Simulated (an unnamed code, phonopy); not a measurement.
# WC (Qusongite): free energy at 0 K against volume, fitted and tested on a withheld row

System: WC (Qusongite), 1 W and 1 C in the cell, space group P-6m2. From the study “Grüneisen parameters and expansion of WC (Qusongite, P-6m2)”.

Method: DFT LDA, scalar-relativistic, plane waves, PAW; PAW set soft_1 (unnamed code). Settings shared by all rows: cutoff 420 eV. The q-mesh is coarse, and the expansion can converge slowly with it.

The table, with one value held back:

| volume (Å³/atom) | free energy at 0 K (meV/atom) |
| --- | --- |
| 9.8262 | 17.52 |
| 9.9781 | ? |
| 10.13 | 0.99 |
| 10.282 | 2.03 |
| 10.434 | 8.65 |
| 10.637 | 25.43 |

Q: What free energy at 0 K should the row at volume = 9.9781 Å³/atom hold? Fit a suitable law to the other rows.

**Law.** Energy against volume follows the Birch–Murnaghan form, which is a polynomial in the Eulerian strain: second order (which fixes B′ at 4), a parabola in t = (V/10.282)^(−2/3) − 1. In symbols, E = c0 + c1 t + c2 t², with free energy at 0 K in meV/atom.

**Fit.** Least squares on 5 rows gives c0 = 2.0254, c1 = -392.588 and c2 = 29234.4.

| volume (Å³/atom) | t | computed | fit | computed − fit |
| --- | --- | --- | --- | --- |
| 9.8262 | 0.03069 | 17.52 | 17.512 | 0.008 |
| 10.13 | 0.0099784 | 0.99 | 1.019 | -0.029 |
| 10.282 | 0 | 2.03 | 2.025 | 0.005 |
| 10.434 | -0.0097356 | 8.65 | 8.618 | 0.032 |
| 10.637 | -0.022375 | 25.43 | 25.446 | -0.016 |

The slope vanishes at t = 0.006714, so the minimum lies at V = 10.282 × (1 + t)^(−3/2) = 10.18 Å³/atom. There B = V d²E/dV² = (4/9)(1 + t)² (d²E/dt²) / V = 415 GPa.

**Prediction.** At volume = 9.9781 Å³/atom, t = 0.020203, so the law predicts 6.026 meV/atom. The computed value is 6.00 meV/atom, 0.026 below the prediction. The row lies between fitted rows, so this is an interpolation. The miss is 1.3 times the rms residual of the fit, 0.021.

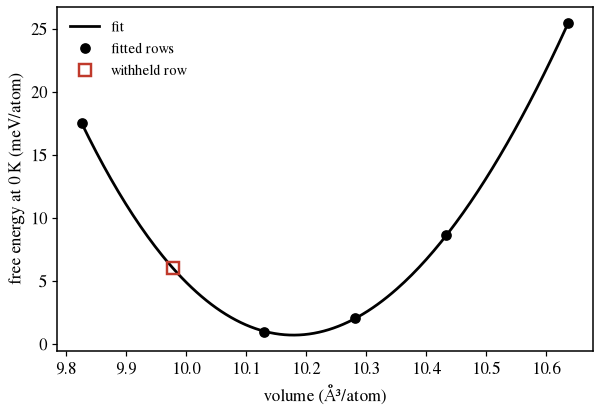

The rows, the fitted law and the withheld row.

Measured cost of this study's runs, whether or not they are used above (unnamed code, LDA, WC, 2 atoms, cutoff 420 eV), all on 1 × NVIDIA GB200 (shared by up to 2 runs) with 18 threads of Arm Neoverse V2, shared host:

| run | k-mesh | q-mesh | runs | wall time |
| --- | --- | --- | --- | --- |
| SCF | 9×9×6 | – | 1 | 0.81 s |
| cell relaxation | 9×9×8 | – | 1 | 2.9 s |
| cell relaxation | 18×18×14 | – | 1 | 3.6 s |
| cell relaxation | 18×18×16 | – | 6 | 3.8 to 5.4 s each |
| DFPT phonons | 18×18×16 | 3×3×4 | 6 | 6.5 to 7.1 s each |

[Hosts, paths, dates, database ids (printed as entryN), source tags and the programs' standing remarks are cut or masked in the printed files.]

[A step with changed settings may run another functional than the one named; its input shows which.]
